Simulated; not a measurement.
MgMn$_{3}$V$_{2}$O$_{10}$: field-gradient calculation (part 1 of 2)

- system: MgMn$_{3}$V$_{2}$O$_{10}$ (P1, 16 atoms in the cell)
- method: DFT, PBE, plane-wave PAW, default files, scalar-relativistic, spin-polarised

The structure derives from a Materials Project entry. Figures and captions count atoms from 1; the log counts them from 0 in places.

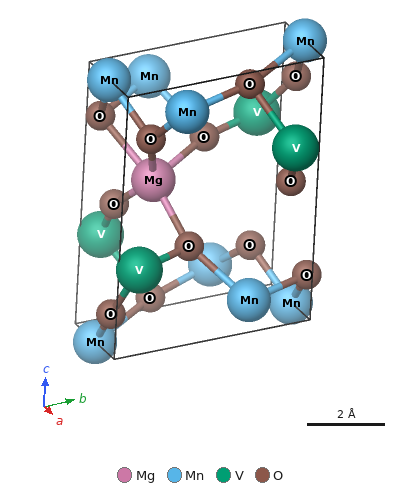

Fig. 1: The input geometry (ball-and-stick view of the cell of the calculation, seen slightly off an axis).

## Results in brief

- outcome: converged
- space group (tolerance 0.01 Å): P1 (1)
- electrons treated: 141
- free energy: −25126.8486 eV
- Fermi energy: 8.380 eV
- net moment of the cell: 13.00 μB
- integrated absolute moment: 13.35 μB
- pressure: −5.32 GPa
- field gradient V_zz (10²¹ V/m²): Mg 0.58, Mn −1.64, Mn −2.03, Mn 2.87, V 2.16, V −4.00, O −5.18, O −2.61 (the first 8 of 16 sites)
- largest force (length of the vector): 1.220 eV/Å
- hardware: 1 thread of AMD EPYC (Zen 5), 128 GiB of memory available, shared host
- wall time: 3.5 min
- peak memory: 2 GiB

The electronic state found may not be the lowest one. Warnings of the run: another magnetic order may lie lower. The cell is under a tension of 5.3 GPa at this level, so it is not at its equilibrium volume.

## Input
```yaml
crystal:
  lattice:
    - [5.0896040573, 0.0, 0.0]
    - [0.8839472109, 5.1808683224, 0.0]
    - [1.8406504918, 1.4611370949, 7.2189275211]
  atoms:
    - { symbol: Mg, position: [0.49147287, 0.25977405, 0.57673803] }
    - { symbol: Mn, position: [0.49619182, 0.00260669, 0.99698698], spin: 3.0 }
    - { symbol: Mn, position: [0.97458394, 0.31470837, 0.8934785], spin: 3.0 }
    - { symbol: Mn, position: [0.98919989, 0.68142727, 0.12211181], spin: 3.0 }
    - { symbol: V, position: [0.0410508, 0.86943703, 0.68137822], spin: 2.0 }
    - { symbol: V, position: [0.98607892, 0.10853402, 0.32223325], spin: 2.0 }
    - { symbol: O, position: [0.24476861, 0.02073593, 0.82374409] }
    - { symbol: O, position: [0.80039019, 0.66752981, 0.922679] }
    - { symbol: O, position: [0.78638243, 0.90838604, 0.51365082] }
    - { symbol: O, position: [0.24760505, 0.83013218, 0.20792746] }
    - { symbol: O, position: [0.22603913, 0.56743439, 0.65902379] }
    - { symbol: O, position: [0.76992682, 0.40460243, 0.33915137] }
    - { symbol: O, position: [0.73605182, 0.18480968, 0.77615363] }
    - { symbol: O, position: [0.21645704, 0.12155364, 0.46788356] }
    - { symbol: O, position: [0.18799013, 0.34061331, 0.07401854] }
    - { symbol: O, position: [0.77723853, 0.01771517, 0.13950795] }
magnetization:
  spin_polarized: true
kpoints:
  mp_grid: { grid: [5, 5, 4] }
scf:
  occupations: { method: fermi_dirac, width: 0.02 }
hamiltonian:
  xc: pbe
  pseudopotentials: { kind: paw }
output:
  forces: true
  stress: true
  populations: true
  efg:
    quadrupole_moments_barn: { Mg: 0.1994, Mn: 0.33, V: -0.052, O: -0.02558 }
    contact_densities: true
```

Run as:
```bash
dft run input.yaml --threads 1 --pin off --max-ram 3072MiB --backend cpu --events-out ev --progress --plain --runs-dir out
```

## Log
```
Engine: dft, x86_64-unknown-linux-gnu
Pseudopotentials: kind: paw
Pseudopotential: Mg, paw, valence charge 10, recommended cutoff 420 eV (normal), Mg.paw
Pseudopotential: Mn, paw, valence charge 15, recommended cutoff 420 eV (normal), Mn.paw
Pseudopotential: V, paw, valence charge 13, recommended cutoff 420 eV (normal), V.paw
Pseudopotential: O, paw, valence charge 6, recommended cutoff 420 eV (normal), O.paw
Functional definition: PBE
  parameter kappa = 0.804
  parameter beta = 0.06672455060314922
  exchange = pbe_x(kappa = kappa, mu = beta*pi^2/3)
  correlation = pbe_c(beta = beta)
Crystal: 16 atoms, lattice volume = 190.353 Å³
Basis set: ecut = 420 eV, 3729 PW (Γ), exchange–correlation on 72×72×108 points (8 copies of the dense FFT grid, shifted against one another)
Bands: 93, of which v1, the nominal top of the filled ones, is band 71 counted from 1 (70 counted from 0)
Symmetry: 1 space group operations
Space group: P1 (ITA 1), of the structure as read, at distance tolerance 5.8e-5 Å
Magnetic group: BNS 1.1 (UNI 1), of the structure as read, at distance tolerance 5.8e-5 Å
k-points: 51 of 100 (time reversal used)
Non-local potential: Mg, projectors of the file, l = 0: 3, l = 1: 2, l = 2: 1
Non-local potential: Mn, projectors of the file, l = 0: 3, l = 1: 2, l = 2: 3, l = 3: 1
Non-local potential: V, projectors of the file, l = 0: 3, l = 1: 2, l = 2: 3, l = 3: 1
Non-local potential: O, projectors of the file, l = 0: 2, l = 1: 2, l = 2: 1
PAW form: soft (Blöchl's): semilocal exchange-correlation on the pseudo side does not see the compensation charge
PAW one-centre angular grid: Mg, 110 points (default); XC on 64 Gauss nodes
PAW one-centre angular grid: Mn, 590 points (default); XC on 64 Gauss nodes
PAW one-centre angular grid: V, 590 points (default); XC on 64 Gauss nodes
PAW one-centre angular grid: O, 110 points (default); XC on 64 Gauss nodes
Initial density: superposition of atomic densities (chi_scale 0.1, normalization cell, long waves kept (reshape's long-wave potential 0.47 eV rms))
Starting moments: Σ|m| = 13 μB on 5 of 16 sites
Initial wavefunctions: pseudopotential atomic-orbital guess
Functional: x = pbe(κ = 0.804, μ = 0.2195149727645171), c = pbe(β = 0.06672455060314922)
SCF iter   1: F=—  HF=-25131.627605 eV  |F-HF|=—  |Δ(HF+E_count)|=         —  Δρ=1.36e-1 (↑1.36e-1 ↓4.82e-2)  dr2=3.91e1  dr2_m=1.13e1  M=12.502 μB ∫|m|=12.691 μB  β_m=0.30  ethr=3.10e-3  ⟨swp⟩=6.0  Hψ=30963  notcnv=0  defer=539
Mixer restart at iter 1: flushing history
preconditioner: auto → Kerker (q_TF=auto, 2.595 Å⁻¹)  [metal: Δε(μ)=0.010 eV  Ē_g=9.849 eV  σ=0.020 eV  W_gap=0.12  n_scr=54 (ndim 8)  ℏωp=26.0 eV  f_vac=0.068  D(μ)=5.59/eV (n_scr^D=34)]
spin=Collinear: Kerker preconditioning applied to the charge; magnetization (m = ρ↑ − ρ↓) channel mixes plain (no charge-response kernel on spin).
SCF iter   2: F=—  HF=-25128.861198 eV  |F-HF|=—  |Δ(HF+E_count)|=    2.77e0  Δρ=7.61e-2 (↑7.61e-2 ↓3.96e-2)  dr2=1.30e1  dr2_m=4.86e0  M=12.942 μB ∫|m|=13.132 μB  β_m=0.47  ethr=3.10e-3  ⟨swp⟩=3.0  Hψ=19612  notcnv=0  defer=1217
SCF iter   3: F=—  HF=-25127.158443 eV  |F-HF|=—  |Δ(HF+E_count)|=    1.70e0  Δρ=2.27e-2 (↑2.27e-2 ↓1.58e-2)  dr2=3.61e0  dr2_m=2.55e-1  M=13.000 μB ∫|m|=13.307 μB  β_m=0.55  ethr=3.10e-3  ⟨swp⟩=3.2  Hψ=17573  notcnv=0  defer=1016
SCF iter   4: F=—  HF=-25127.071471 eV  |F-HF|=—  |Δ(HF+E_count)|=   8.70e-2  Δρ=1.10e-2 (↑1.10e-2 ↓8.31e-3)  dr2=1.58e0  dr2_m=3.82e-2  M=13.000 μB ∫|m|=13.311 μB  β_m=0.70  ethr=2.56e-3  ⟨swp⟩=2.1  Hψ=11834  notcnv=0  defer=992
SCF iter   5: F=—  HF=-25126.896973 eV  |F-HF|=—  |Δ(HF+E_count)|=   1.74e-1  Δρ=6.12e-3 (↑6.12e-3 ↓4.77e-3)  dr2=5.27e-1  dr2_m=4.01e-3  M=13.000 μB ∫|m|=13.337 μB  β_m=0.79  ethr=1.12e-3  ⟨swp⟩=2.6  Hψ=14211  notcnv=0  defer=1007
SCF iter   6: F=—  HF=-25126.852624 eV  |F-HF|=—  |Δ(HF+E_count)|=   4.43e-2  Δρ=5.38e-3 (↑5.38e-3 ↓3.67e-3)  dr2=2.36e-1  dr2_m=8.22e-3  M=13.000 μB ∫|m|=13.328 μB  β_m=0.81  ethr=3.74e-4  ⟨swp⟩=2.2  Hψ=14642  notcnv=0  defer=1019
SCF iter   7: F=—  HF=-25126.842659 eV  |F-HF|=—  |Δ(HF+E_count)|=   9.97e-3  Δρ=3.28e-3 (↑3.28e-3 ↓2.30e-3)  dr2=9.21e-2  dr2_m=2.29e-3  M=13.000 μB ∫|m|=13.331 μB  β_m=0.83  ethr=1.67e-4  ⟨swp⟩=2.3  Hψ=14070  notcnv=0  defer=1035
SCF iter   8: F=—  HF=-25126.846074 eV  |F-HF|=—  |Δ(HF+E_count)|=   3.41e-3  Δρ=1.53e-3 (↑1.36e-3 ↓1.53e-3)  dr2=2.14e-2  dr2_m=1.00e-3  M=13.000 μB ∫|m|=13.331 μB  β_m=0.92  ethr=6.53e-5  ⟨swp⟩=2.1  Hψ=15995  notcnv=0  defer=1035
SCF iter   9: F=—  HF=-25126.848378 eV  |F-HF|=—  |Δ(HF+E_count)|=   2.30e-3  Δρ=1.66e-3 (↑1.66e-3 ↓8.50e-4)  dr2=1.06e-2  dr2_m=8.41e-4  M=13.000 μB ∫|m|=13.338 μB  β_m=0.81  ethr=1.52e-5  ⟨swp⟩=2.0  Hψ=14728  notcnv=0  defer=1035
SCF iter  10: F=—  HF=-25126.848360 eV  |F-HF|=—  |Δ(HF+E_count)|=   1.83e-5  Δρ=5.36e-4 (↑5.36e-4 ↓3.02e-4)  dr2=1.47e-3  dr2_m=7.81e-5  M=13.000 μB ∫|m|=13.337 μB  β_m=0.86  ethr=7.53e-6  ⟨swp⟩=2.1  Hψ=14675  notcnv=0  defer=1035
SCF iter  11: F=—  HF=-25126.848515 eV  |F-HF|=—  |Δ(HF+E_count)|=   1.56e-4  Δρ=1.88e-4 (↑1.88e-4 ↓1.39e-4)  dr2=4.53e-4  dr2_m=6.88e-6  M=13.000 μB ∫|m|=13.338 μB  β_m=0.93  ethr=1.04e-6  ⟨swp⟩=2.0  Hψ=17645  notcnv=0  defer=1031
SCF iter  12: F=—  HF=-25126.848616 eV  |F-HF|=—  |Δ(HF+E_count)|=   1.00e-4  Δρ=1.92e-4 (↑1.92e-4 ↓1.29e-4)  dr2=2.43e-4  dr2_m=6.37e-6  M=13.000 μB ∫|m|=13.338 μB  β_m=0.83  ethr=3.21e-7  ⟨swp⟩=2.0  Hψ=14084  notcnv=0  defer=1031
SCF iter  13: F=—  HF=-25126.848609 eV  |F-HF|=—  |Δ(HF+E_count)|=   7.15e-6  Δρ=8.52e-5 (↑8.52e-5 ↓5.35e-5)  dr2=5.81e-5  dr2_m=1.27e-6  M=13.000 μB ∫|m|=13.339 μB  β_m=0.92  ethr=1.72e-7  ⟨swp⟩=2.0  Hψ=12971  notcnv=0  defer=1031
SCF iter  14: F=—  HF=-25126.848616 eV  |F-HF|=—  |Δ(HF+E_count)|=   7.11e-6  Δρ=6.41e-5 (↑6.41e-5 ↓3.99e-5)  dr2=2.41e-5  dr2_m=1.11e-6  M=13.000 μB ∫|m|=13.339 μB  β_m=0.92  ethr=4.12e-8  ⟨swp⟩=2.0  Hψ=13166  notcnv=0  defer=1031
SCF iter  15: F=—  HF=-25126.848620 eV  |F-HF|=—  |Δ(HF+E_count)|=   4.42e-6  Δρ=3.69e-5 (↑3.69e-5 ↓2.62e-5)  dr2=9.34e-6  dr2_m=2.01e-7  M=13.000 μB ∫|m|=13.339 μB  β_m=0.88  ethr=1.71e-8  ⟨swp⟩=2.0  Hψ=14349  notcnv=0  defer=1031
SCF iter  16: F=—  HF=-25127.944600 eV  |F-HF|=—  |Δ(HF+E_count)|=         —  Δρ=4.13e-2 (↑4.13e-2 ↓4.02e-2)  dr2=9.20e-3  dr2_m=2.90e0  M=11.001 μB ∫|m|=12.600 μB  β_m=1.00  ethr=6.62e-9  ⟨swp⟩=2.0  Hψ=15569  notcnv=0  defer=1031
Mixer restart at iter 16: flushing history
SCF iter  17: F=—  HF=-25126.794498 eV  |F-HF|=—  |Δ(HF+E_count)|=    1.15e0  Δρ=4.01e-3 (↑2.22e-3 ↓4.01e-3)  dr2=7.54e-3  dr2_m=1.59e-2  M=11.000 μB ∫|m|=12.773 μB  β_m=0.88  ethr=3.55e-5  ⟨swp⟩=4.0  Hψ=19126  notcnv=0  defer=1031
SCF iter  18: F=—  HF=-25126.797822 eV  |F-HF|=—  |Δ(HF+E_count)|=   3.32e-3  Δρ=1.46e-3 (↑1.46e-3 ↓7.66e-4)  dr2=4.93e-3  dr2_m=1.29e-3  M=11.000 μB ∫|m|=12.810 μB  β_m=0.93  ethr=5.35e-6  ⟨swp⟩=2.8  Hψ=18356  notcnv=0  defer=1024
SCF iter  19: F=—  HF=-25126.798498 eV  |F-HF|=—  |Δ(HF+E_count)|=         —  Δρ=1.16e-3 (↑7.23e-4 ↓1.16e-3)  dr2=4.56e-3  dr2_m=3.33e-4  M=11.000 μB ∫|m|=12.824 μB  ethr=3.49e-6  ⟨swp⟩=2.0  Hψ=17438  notcnv=0  defer=1024
Mixer restart at iter 19: flushing history
SCF iter  20: F=—  HF=-25126.848623 eV  |F-HF|=—  |Δ(HF+E_count)|=         —  Δρ=4.60e-5 (↑4.60e-5 ↓2.41e-5)  dr2=9.49e-6  dr2_m=4.57e-7  M=13.000 μB ∫|m|=13.338 μB  β_m=0.93  ethr=6.62e-9  ⟨swp⟩=3.4  Hψ=16216  notcnv=0  defer=1030
SCF iter  21: F=—  HF=-25126.848623 eV  |F-HF|=—  |Δ(HF+E_count)|=   1.49e-7  Δρ=5.52e-5 (↑5.52e-5 ↓3.09e-5)  dr2=1.16e-5  dr2_m=5.93e-7  M=13.000 μB ∫|m|=13.339 μB  β_m=0.69  ethr=6.62e-9  ⟨swp⟩=2.0  Hψ=17595  notcnv=0  defer=1030
SCF iter  22: F=—  HF=-25126.848622 eV  |F-HF|=—  |Δ(HF+E_count)|=   4.24e-7  Δρ=1.43e-5 (↑1.43e-5 ↓7.03e-6)  dr2=1.27e-6  dr2_m=4.21e-8  M=13.000 μB ∫|m|=13.339 μB  β_m=0.84  ethr=6.62e-9  ⟨swp⟩=2.1  Hψ=14709  notcnv=0  defer=1030
SCF iter  23: F=—  HF=-25126.848623 eV  |F-HF|=—  |Δ(HF+E_count)|=   3.38e-7  Δρ=7.26e-6 (↑7.26e-6 ↓6.66e-6)  dr2=5.83e-7  dr2_m=2.42e-9  M=13.000 μB ∫|m|=13.339 μB  β_m=0.84  ethr=8.99e-10  ⟨swp⟩=2.1  Hψ=13887  notcnv=0  defer=1030
SCF iter  24: F=—  HF=-25126.848623 eV  |F-HF|=—  |Δ(HF+E_count)|=   1.57e-8  Δρ=3.72e-6 (↑3.72e-6 ↓3.00e-6)  dr2=1.55e-7  dr2_m=1.20e-9  M=13.000 μB ∫|m|=13.339 μB  β_m=0.85  ethr=4.14e-10  ⟨swp⟩=2.0  Hψ=13278  notcnv=0  defer=1030
SCF iter  25: F=—  HF=-25126.848623 eV  |F-HF|=—  |Δ(HF+E_count)|=   1.95e-8  Δρ=6.89e-6 (↑6.89e-6 ↓2.48e-6)  dr2=1.82e-7  dr2_m=1.31e-8  M=13.000 μB ∫|m|=13.339 μB  β_m=0.93  ethr=1.10e-10  ⟨swp⟩=2.0  Hψ=13165  notcnv=0  defer=1030
SCF iter  26: F=—  HF=-25126.848623 eV  |F-HF|=—  |Δ(HF+E_count)|=   1.75e-8  Δρ=3.67e-6 (↑3.67e-6 ↓1.78e-6)  dr2=6.79e-8  dr2_m=2.93e-9  M=13.000 μB ∫|m|=13.339 μB  β_m=0.82  ethr=1.10e-10  ⟨swp⟩=2.6  Hψ=15210  notcnv=0  defer=1030
SCF iter  27: F=-25126.848623 eV  HF=-25126.848623 eV  |F-HF|=6.12e-8  |Δ(HF+E_count)|=   2.25e-9  Δρ=3.31e-6 (↑3.31e-6 ↓1.43e-6)  dr2=6.80e-8  dr2_m=2.06e-9  M=13.000 μB ∫|m|=13.339 μB  ethr=4.82e-11  ⟨swp⟩=9.9  Hψ=33902  notcnv=0
SCF 1 converged in 27 iterations: F = -25126.848623 eV  dr2 = 6.80e-8
  greatest PAW one-centre occupation: 1.002 electrons in one spin orbital (limit 2), on the Mn atom at site 2 (counted from 0), in its partial waves of l = 1
```

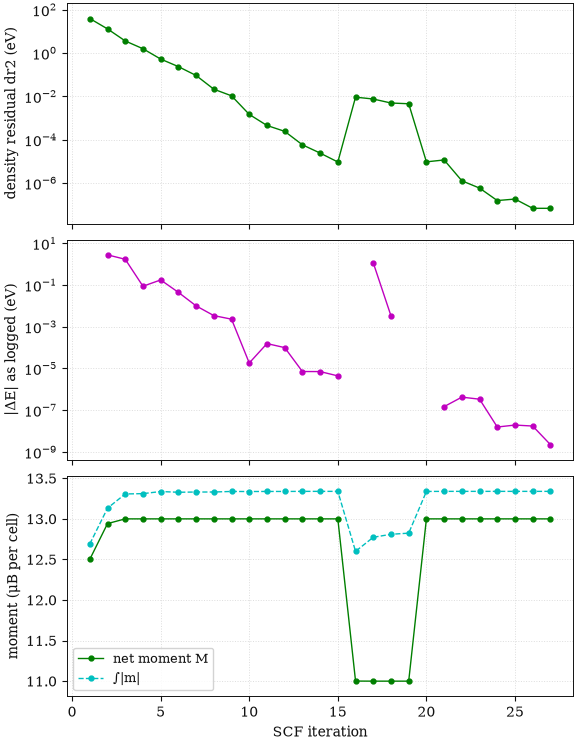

Fig. 2: Convergence of the self-consistent field: density residual dr2, size of the energy change and magnetic moment against the SCF iteration. The residual comes down, with one marked jump up, by a factor of about 10³, at step 16. The net moment goes from 12.5 to 13.0 μB per cell.

```
WARN: an SCF from ferrimagnetic starting moments (0.00, 3.66, -3.61, 3.63, 2.00, 2.00, 0.00, 0.00, 0.00, 0.00, 0.00, 0.00, 0.00, 0.00, 0.00, 0.00 Bohr magnetons, atom by atom) was not made, by what the run has read of turns of its moments that order reads lower: the deck asks for what bars it, or types moments that do (magnetization.spin_polarized, in the input reference, names some of the keys), or the run goes by scf.lower_state_search: light, the default, which as a rule tries one only behind a close that has lost an order of both signs, or on which an open d or half-filled 4f shell of a PAW file has lost a moment that was set nearer to Hund's than to what is left; or, under a Hubbard U, one that names an f shell that the input leaves bare beside given moments, or a larger moment for a shell of low spin that is given one. standard, with a start from the atoms, tries one behind each close (in a relaxation, ahead of its steps or at their end). To set out from that order, type those moments (crystal.atoms[].spin; where shells were raised to Hund's moment, beside crystal.symmetry.detect: false) under scf.lower_state_search: light. The bands of the close that named these starting moments, or of the one ahead of a search that led to it (under cold or Methfessel-Paxton smearing those of the Gaussian ahead of it) read a cost of -57.58 meV for the turn to them, carried on from a small turn (-57.58 by the pairs of d shells alone)
SCF converged after 27 iterations
Magnetization: 13.0000 μB (77.0000 up, 64.0000 down)
Absolute magnetization: 13.3547 μB (∫|ρ↑−ρ↓|, with the PAW one-centre terms)
Spin contamination: 0.1351 ħ² per cell (⟨S²⟩ above its minimum at these occupations)
Per-site moments (μB) at R_I (Å): [(0.00400606105499532, 0.840487150586081), (3.2196199040920086, 0.7957201555607352), (3.1993442061394544, 0.8056881074454005), (3.1869480506689367, 0.7937004225155464), (0.7046378467123842, 0.7119206888847733), (0.215044288305705, 0.7257989533480541), (0.05211499774592384, 0.8112532598484661), (0.07367342376623277, 0.8056881074454005), (0.022759386538122837, 0.7367606406958753), (0.010592090828837886, 0.7957201555607352), (-0.04233616453088223, 0.7119206888847733), (0.024023955254169845, 0.7257989533480541), (0.013611786487731897, 0.8058883958756559), (0.0029722537946240703, 0.7485216364903923), (0.06911733628667063, 0.8123451303421095), (0.0769634106813417, 0.7937004225155464)]
Free energy (F): -25126.848623 eV
Harris-Foulkes:  -25126.848623 eV  (|F-HF|=6.12e-8)
Internal energy: -25126.848519 eV  (E = F + TS)
E sigma→0 (E₀):  -25126.848571 eV
Entropy (-TS):   -0.000104 eV (-0.007 meV/atom)
Fermi energy:    8.380010 eV
```
